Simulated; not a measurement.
# TiCo: a tetragonal deformation path

This session takes TiCo and sets out to look for other minima along a tetragonal path.

Computed with an electronic-structure code (DFT PBE, scalar-relativistic, plane waves, PAW, unless a step's input says otherwise).

## (1) The structure to begin with

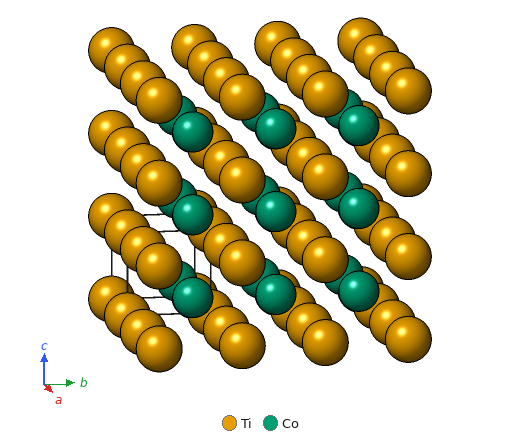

Start, viewed slightly off an axis; titanium amber, cobalt teal. 3×3×3 cells are drawn. Atoms on the faces are drawn again on the opposite ones.

Coordinates:

```cif
data_structure
_symmetry_space_group_name_H-M 'Pm-3m'
_symmetry_Int_Tables_number 221
_cell_length_a 2.9861
_cell_length_b 2.9861
_cell_length_c 2.9861
_cell_angle_alpha 90.000
_cell_angle_beta 90.000
_cell_angle_gamma 90.000
_cell_volume 26.63
loop_
_atom_site_label
_atom_site_type_symbol
_atom_site_symmetry_multiplicity
_atom_site_Wyckoff_symbol
_atom_site_fract_x
_atom_site_fract_y
_atom_site_fract_z
_atom_site_occupancy
Ti1 Ti 1 a 0.00000 0.00000 0.00000 1
Co1 Co 1 b 0.50000 0.50000 0.50000 1
```

It goes back to an entry of the Materials Project, which need not be the stable form.

The cell is taken as given, not relaxed at this level.

## (2) The undisturbed cell

input.yaml reads:

```yaml
crystal:
  lattice:
    - [2.98611099, 0.0, 0.0]
    - [0.0, 2.98611099, 0.0]
    - [0.0, 0.0, 2.98611099]
  atoms:
    - { symbol: Ti, position: [0.0, 0.0, 0.0] }
    - { symbol: Co, position: [0.5, 0.5, 0.5], spin: 0.6 }
basis:
  ecutwfc: 420
kpoints:
  mp_grid: { grid: [18, 18, 18] }
hamiltonian:
  xc: pbe
scf:
  occupations: { method: gaussian, width: 0.15 }
output:
  forces: true
  stress: true
  eigenvalues: true
  populations: true
  write_density: true
  write_potential: true
  elf: true
  volumetric_format: npy
magnetization:
  spin_polarized: true
```

Started as:

```bash
> dft run input.yaml --threads 1 --pin off --max-ram 2560MiB --backend cpu --events-out ev --progress --plain --runs-dir out
```

What it wrote (excerpt; [...] marks lines left out):

```text
Warning: RAYON_NUM_THREADS=1 ignored (pool sized by the plan → 1); use --threads N
[...]
Pseudopotentials: kind: paw
Pseudopotential: Ti, paw, valence charge 12, recommended cutoff 420 eV (normal), Ti.paw
Pseudopotential: Co, paw, valence charge 17, recommended cutoff 420 eV (normal), Co.paw
Functional definition: PBE
[...]
Crystal: 2 atoms, lattice volume = 26.627 Å³
Basis set: ecut = 420 eV, 485 PW (Γ), exchange–correlation on 40×40×40 points (8 copies of the dense FFT grid, shifted against one another)
Bands: 19, of which v1, the nominal top of the filled ones, is band 15 counted from 1 (14 counted from 0)
Symmetry: 48 space group operations
Space group: Pm-3m (ITA 221), of the structure as read, at distance tolerance 3.0e-5 Å
Magnetic group: BNS 221.92 (UNI 1594), of the structure as read, at distance tolerance 3.0e-5 Å
k-points: 220 of 5832
[...]
Starting moments: Σ|m| = 0.6 μB on 1 of 2 sites
[...]
SCF iter   1: F=—  HF=-7626.407531 eV  |F-HF|=—  |Δ(HF+E_count)|=         —  Δρ=8.74e-2 (↑3.04e-2 ↓8.74e-2)  dr2=1.61e0  dr2_m=4.89e-1  M=0.896 μB ∫|m|=1.073 μB  β_m=0.30  ethr=3.10e-3  ⟨swp⟩=3.8  Hψ=31271  notcnv=0
[...]
SCF iter  13: F=-7626.633155 eV  HF=-7626.633155 eV  |F-HF|=3.32e-10  |Δ(HF+E_count)|=   2.02e-9  Δρ=6.27e-7 (↑5.42e-7 ↓6.27e-7)  dr2=3.52e-10  dr2_m=1.60e-11  M=0.861 μB ∫|m|=1.086 μB  ethr=1.39e-10  ⟨swp⟩=5.7  Hψ=44522  notcnv=0
[...]
the search or the solves at the SCF's close seem to have found levels that the self-consistency loop had missed (the run counts 1). By its estimate they hold under 1e-12 electrons; where the run keeps them, the occupations were computed again with them
SCF converged after 13 iterations
Magnetization: 0.8609 μB (14.9304 up, 14.0696 down)
Absolute magnetization: 1.0908 μB (∫|ρ↑−ρ↓|, with the PAW one-centre terms)
Spin contamination: 0.0765 ħ² per cell (⟨S²⟩ above its minimum at these occupations)
Per-site moments (μB) at R_I (Å): [(-0.03517525086517285, 1.0667447900422087), (0.9675288063777086, 1.0667447900422087)]
Free energy (F): -7626.633155 eV
[...]
E sigma→0 (E₀):  -7626.623665 eV
Entropy (-TS):   -0.018980 eV (-9.490 meV/atom)
Fermi energy:    16.649734 eV
[...]
--- Forces (eV/Å), atoms counted from 1 ---
  atom   1  Ti    -0.00000000     0.00000000    -0.00000000
  atom   2  Co     0.00000000    -0.00000000    -0.00000000
[...]
--- Stress (GPa, compression-positive) ---
       -0.174506       0.000000       0.000000
        0.000000      -0.174506      -0.000000
        0.000000       0.000000      -0.174506
  P = ⅓ Tr σ = -0.1745 GPa (-1.745 kbar)
--- Band table (eV; the first three rows and the last of 440) ---
  k-point 0 ↑: bands = ["-79.0961", "-42.3582", "-42.3582", "-42.3582", "-40.4408", "-16.5496", "-16.5496", "-16.5496", "8.9344", "12.4493", "12.4493", "14.7689", "14.7689", "14.7689", "17.1380", "17.1380", "19.3376", "19.3376", "19.3376"]
[...]
--- Löwdin populations: 2 sites ---
  site symbol       q [e]    m [muB]
     0     Ti     11.8292    -0.0504
     1     Co     16.8097     0.9534
  spilling = 0.012451 (of n_electrons = 29.000000)
```

Run time: 19 s. Hardware: 1 thread of Arm Neoverse V2, shared host; peak memory 0.47 GiB.

By site:

```csv
atom,moment in the atom's sphere (μB),Löwdin electrons
Ti1,-0.04,11.83
Co2,0.97,16.81
```

The Löwdin counts miss 0.36 of the 29 electrons, which the atomic orbitals do not span, so they are no charges.

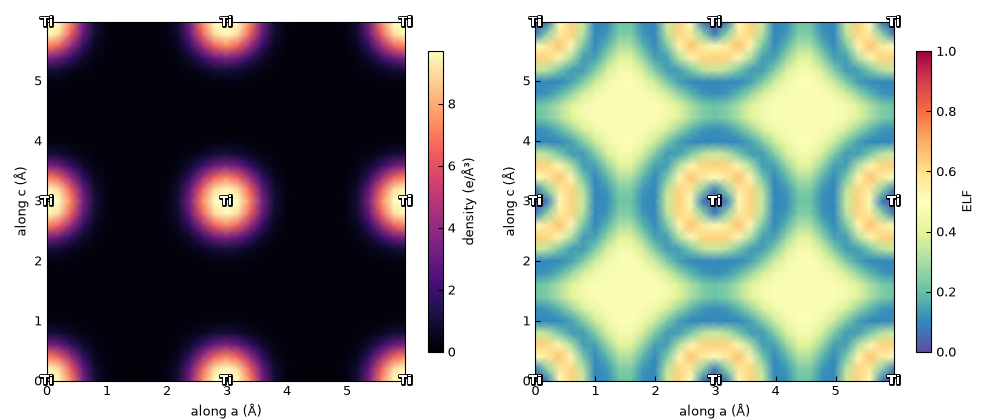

Density (left) and ELF (right) in a lattice plane of the grid's cell (edges 2.99 and 2.99 Å, at 0.000 of the third edge), which holds Ti. Only atoms in the plane are labelled. Both are smooth fields of the valence electrons: close to the nuclei they are not physical.

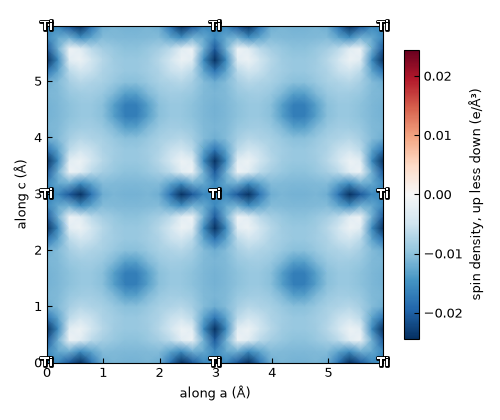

Spin density in a lattice plane of the grid's cell (edges 2.99 and 2.99 Å, at 0.000 of the third edge), which holds Ti.

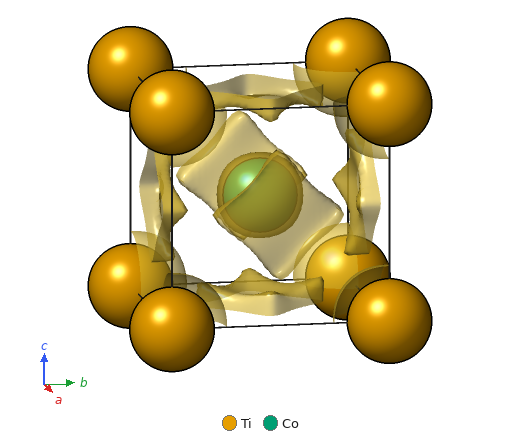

Surface of ELF = 0.42, drawn in one cell.

Outside the cores ELF peaks at 0.48 on the Co–Co line, 1.6 Å from Co.

Reference values: F = -7626.6332 eV; pressure -0.17 GPa; largest force 0.000 eV/Å; gap on the mesh none (metal).

## (3) Next: a tetragonal deformation path

At fixed volume and fractional coordinates, lengths along (0.000, 0.000, 1.000) are scaled against those across it; ρ is that ratio over its starting value.

## (4) At ρ = 0.707

input.yaml: that of step 2 with these lines changed.

```diff
@@ -2,5 +2,5 @@
   lattice:
-    - [2.98611099, 0.0, 0.0]
-    - [0.0, 2.98611099, 0.0]
-    - [0.0, 0.0, 2.98611099]
+    - [3.3519649951, 0.0, 0.0]
+    - [0.0, 3.3519649951, 0.0]
+    - [0.0, 0.0, 2.3698392515]
   atoms:
@@ -21,6 +21,2 @@
   populations: true
-  write_density: true
-  write_potential: true
-  elf: true
-  volumetric_format: npy
 magnetization:
```

Started as:

```bash
> dft run input.yaml --threads 1 --pin off --max-ram 2560MiB --backend cpu --events-out ev --progress --plain --runs-dir out
```

What it wrote (excerpt; [...] marks lines left out):

```text
Warning: RAYON_NUM_THREADS=1 ignored (pool sized by the plan → 1); use --threads N
[...]
Pseudopotentials: kind: paw
Pseudopotential: Ti, paw, valence charge 12, recommended cutoff 420 eV (normal), Ti.paw
Pseudopotential: Co, paw, valence charge 17, recommended cutoff 420 eV (normal), Co.paw
Functional definition: PBE
[...]
Crystal: 2 atoms, lattice volume = 26.627 Å³
Basis set: ecut = 420 eV, 519 PW (Γ), exchange–correlation on 48×48×32 points (8 copies of the dense FFT grid, shifted against one another)
Bands: 19, of which v1, the nominal top of the filled ones, is band 15 counted from 1 (14 counted from 0)
Symmetry: 16 space group operations
Space group: P4/mmm (ITA 123), of the structure as read, at distance tolerance 3.0e-5 Å
Magnetic group: BNS 123.339 (UNI 999), of the structure as read, at distance tolerance 3.0e-5 Å
k-points: 550 of 5832
[...]
Starting moments: Σ|m| = 0.6 μB on 1 of 2 sites
[...]
Free energy (F): -7625.832212 eV
[...]
E sigma→0 (E₀):  -7625.814600 eV
Entropy (-TS):   -0.035224 eV (-17.612 meV/atom)
Fermi energy:    16.258366 eV
[...]
--- Forces (eV/Å), atoms counted from 1 ---
  atom   1  Ti    -0.00000000     0.00000000     0.00000000
  atom   2  Co     0.00000000     0.00000000     0.00000000
[...]
--- Stress (GPa, compression-positive) ---
       -9.494965       0.000000       0.000000
        0.000000      -9.494965       0.000000
        0.000000       0.000000      28.420276
  P = ⅓ Tr σ = 3.1434 GPa (31.434 kbar)
--- Band table (eV; the first three rows and the last of 1100) ---
  k-point 0 ↑: bands = ["-78.7169", "-41.9763", "-41.9763", "-41.8907", "-40.3791", "-16.5685", "-16.5685", "-15.5883", "8.9754", "12.4826", "12.9391", "14.0592", "15.4461", "15.7381", "15.7381", "17.8429", "19.2600", "20.3210", "20.3210"]
[...]
--- Löwdin populations: 2 sites ---
  site symbol       q [e]    m [muB]
     0     Ti     11.8344    -0.0983
     1     Co     16.8520     0.5206
  spilling = 0.010813 (of n_electrons = 29.000000)
```

Wall time 55 s (1 thread of Arm Neoverse V2, shared host); peak memory 0.69 GiB.

Site by site:

| atom | moment in the atom's sphere (μB) | Löwdin electrons |
| --- | --- | --- |
| Ti1 | -0.06 | 11.83 |
| Co2 | 0.51 | 16.85 |

The Löwdin counts miss 0.31 of the 29 electrons, which the atomic orbitals do not span, so they are no charges.

## (5) At ρ = 1.414

input.yaml: that of step 4 with these lines changed.

```diff
@@ -2,5 +2,5 @@
   lattice:
-    - [3.3519649951, 0.0, 0.0]
-    - [0.0, 3.3519649951, 0.0]
-    - [0.0, 0.0, 2.3698392515]
+    - [2.6604563797, 0.0, 0.0]
+    - [0.0, 2.6604563797, 0.0]
+    - [0.0, 0.0, 3.7618853209]
   atoms:
```

Started as:

```bash
> dft run input.yaml --threads 1 --pin off --max-ram 2560MiB --backend cpu --events-out ev --progress --plain --runs-dir out
```

What it wrote (excerpt; [...] marks lines left out):

```text
Warning: RAYON_NUM_THREADS=1 ignored (pool sized by the plan → 1); use --threads N
[...]
Pseudopotentials: kind: paw
Pseudopotential: Ti, paw, valence charge 12, recommended cutoff 420 eV (normal), Ti.paw
Pseudopotential: Co, paw, valence charge 17, recommended cutoff 420 eV (normal), Co.paw
Functional definition: PBE
[...]
Crystal: 2 atoms, lattice volume = 26.627 Å³
Basis set: ecut = 420 eV, 513 PW (Γ), exchange–correlation on 36×36×54 points (8 copies of the dense FFT grid, shifted against one another)
Bands: 19, of which v1, the nominal top of the filled ones, is band 15 counted from 1 (14 counted from 0)
Symmetry: 16 space group operations
Space group: P4/mmm (ITA 123), of the structure as read, at distance tolerance 3.0e-5 Å
Magnetic group: BNS 123.339 (UNI 999), of the structure as read, at distance tolerance 3.0e-5 Å
k-points: 550 of 5832
[...]
Starting moments: Σ|m| = 0.6 μB on 1 of 2 sites
[...]
WARN: the starting moments were not kept: the SCF closed with an absolute magnetisation of 1.1e-4 μB, where they sum to 0.6 μB in size (1 site). That is at most 0.1 of that sum. Measured as dr2_m measures the in/out step, that magnetisation stands 1.9e-8 eV from none, at or under the [...]
Spin contamination: 0.0000 ħ² per cell (⟨S²⟩ above its minimum at these occupations)
Per-site moments (μB) at R_I (Å): [(-2.2790794468692558e-5, 1.0973553969104148), (8.47005743510922e-5, 1.0973553969104148)]
Free energy (F): -7626.195279 eV
[...]
E sigma→0 (E₀):  -7626.177490 eV
Entropy (-TS):   -0.035577 eV (-17.788 meV/atom)
Fermi energy:    16.123365 eV
[...]
--- Forces (eV/Å), atoms counted from 1 ---
  atom   1  Ti    -0.00000000     0.00000000     0.00000000
  atom   2  Co     0.00000000    -0.00000000     0.00000000
[...]
--- Stress (GPa, compression-positive) ---
        5.363198       0.000000       0.000000
        0.000000       5.363198       0.000000
        0.000000       0.000000     -18.029557
  P = ⅓ Tr σ = -2.4344 GPa (-24.344 kbar)
--- Band table (eV; the first three rows and the last of 1100) ---
  k-point 0 ↑: bands = ["-78.3794", "-41.7257", "-41.5826", "-41.5826", "-40.5253", "-16.7337", "-16.3795", "-16.3795", "8.9411", "12.6191", "13.3364", "15.2408", "15.2408", "15.9021", "16.1321", "17.1654", "19.3281", "19.4644", "19.4644"]
[...]
--- Löwdin populations: 2 sites ---
  site symbol       q [e]    m [muB]
     0     Ti     11.8464    -0.0000
     1     Co     16.8214     0.0001
  spilling = 0.011453 (of n_electrons = 29.000000)
```

Wall time 3.1 min (1 thread of Arm Neoverse V2, shared host); peak memory 0.71 GiB.

## (6) At ρ = 0.850

input.yaml: that of step 5 with these lines changed.

```diff
@@ -2,5 +2,5 @@
   lattice:
-    - [2.6604563797, 0.0, 0.0]
-    - [0.0, 2.6604563797, 0.0]
-    - [0.0, 0.0, 3.7618853209]
+    - [3.1523394037, 0.0, 0.0]
+    - [0.0, 3.1523394037, 0.0]
+    - [0.0, 0.0, 2.6794884932]
   atoms:
```

Started as:

```bash
> dft run input.yaml --threads 1 --pin off --max-ram 2560MiB --backend cpu --events-out ev --progress --plain --runs-dir out
```

What it wrote (excerpt; [...] marks lines left out):

```text
Warning: RAYON_NUM_THREADS=1 ignored (pool sized by the plan → 1); use --threads N
[...]
Pseudopotentials: kind: paw
Pseudopotential: Ti, paw, valence charge 12, recommended cutoff 420 eV (normal), Ti.paw
Pseudopotential: Co, paw, valence charge 17, recommended cutoff 420 eV (normal), Co.paw
Functional definition: PBE
[...]
Crystal: 2 atoms, lattice volume = 26.627 Å³
Basis set: ecut = 420 eV, 537 PW (Γ), exchange–correlation on 48×48×36 points (8 copies of the dense FFT grid, shifted against one another)
Bands: 19, of which v1, the nominal top of the filled ones, is band 15 counted from 1 (14 counted from 0)
Symmetry: 16 space group operations
Space group: P4/mmm (ITA 123), of the structure as read, at distance tolerance 3.0e-5 Å
Magnetic group: BNS 123.339 (UNI 999), of the structure as read, at distance tolerance 3.0e-5 Å
k-points: 550 of 5832
[...]
Starting moments: Σ|m| = 0.6 μB on 1 of 2 sites
[...]
WARN: the starting moments were not kept: the SCF closed with an absolute magnetisation of 1.3e-5 μB, where they sum to 0.6 μB in size (1 site). That is at most 0.1 of that sum. Measured as dr2_m measures the in/out step, that magnetisation stands 1.0e-10 eV from none, at or under the [...]
Spin contamination: 0.0000 ħ² per cell (⟨S²⟩ above its minimum at these occupations)
Per-site moments (μB) at R_I (Å): [(6.342160215987314e-6, 1.0727805033275), (-5.319285580985495e-6, 1.0727805033275)]
Free energy (F): -7626.472211 eV
[...]
E sigma→0 (E₀):  -7626.459306 eV
Entropy (-TS):   -0.025809 eV (-12.905 meV/atom)
Fermi energy:    16.435235 eV
[...]
--- Forces (eV/Å), atoms counted from 1 ---
  atom   1  Ti     0.00000000     0.00000000     0.00000000
  atom   2  Co     0.00000000    -0.00000000    -0.00000000
[...]
--- Stress (GPa, compression-positive) ---
       -8.089963       0.000000      -0.000000
        0.000000      -8.089963      -0.000000
       -0.000000      -0.000000      10.189459
  P = ⅓ Tr σ = -1.9968 GPa (-19.968 kbar)
--- Band table (eV; the first three rows and the last of 1100) ---
  k-point 0 ↑: bands = ["-78.3442", "-41.6413", "-41.6413", "-41.5691", "-40.5254", "-16.6889", "-16.6889", "-16.3978", "8.9430", "12.7134", "13.0482", "14.6870", "15.5500", "15.5500", "16.6267", "17.8300", "19.2947", "19.5152", "19.5152"]
[...]
--- Löwdin populations: 2 sites ---
  site symbol       q [e]    m [muB]
     0     Ti     11.8021     0.0000
     1     Co     16.8615    -0.0000
  spilling = 0.011599 (of n_electrons = 29.000000)
```

It took 2.4 min on 1 thread of Arm Neoverse V2, shared host; peak memory 0.71 GiB.

## (7) Results of the scan

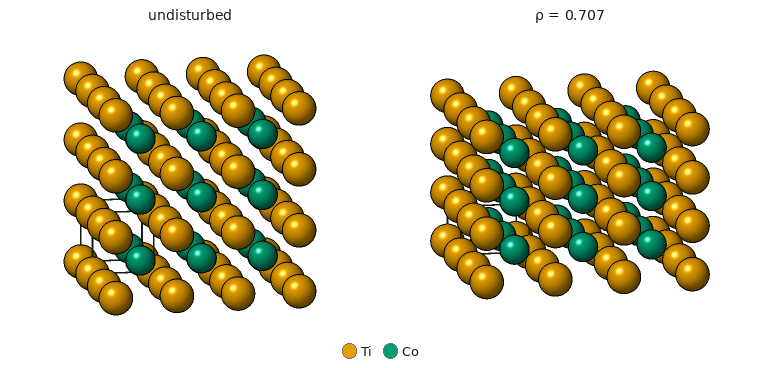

The undisturbed cell and the costliest point of the scan, at one scale, with neighbouring cells.

Collected from the runs (energy zero: the undisturbed cell):

```csv
ρ,ΔE (meV/atom),pressure (GPa),moment (μB/cell),space group
0.707,400.5,3.1,0.41,P4/mmm
0.850,80.5,-2.0,0.00,P4/mmm
1.000,0.0,-0.2,0.86,Pm-3m
1.414,218.9,-2.4,0.00,P4/mmm
```

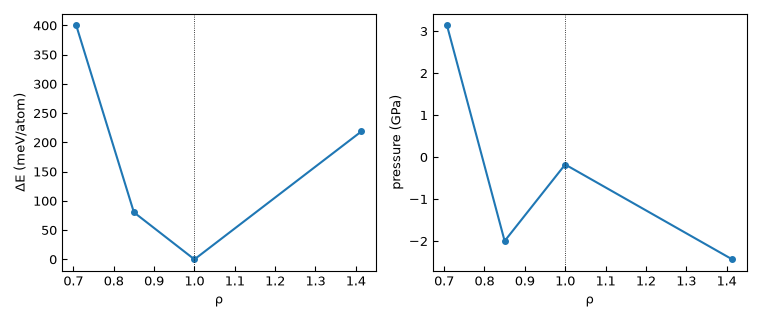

ΔE and pressure along the scan.

## (8) What came out

| quantity | value |
| --- | --- |
| highest point | 400.5 meV/atom at ρ = 0.707 |

In words: The undisturbed cell stays the lowest of the sampled points. No sampled point inside the path is a dip, apart from those named.
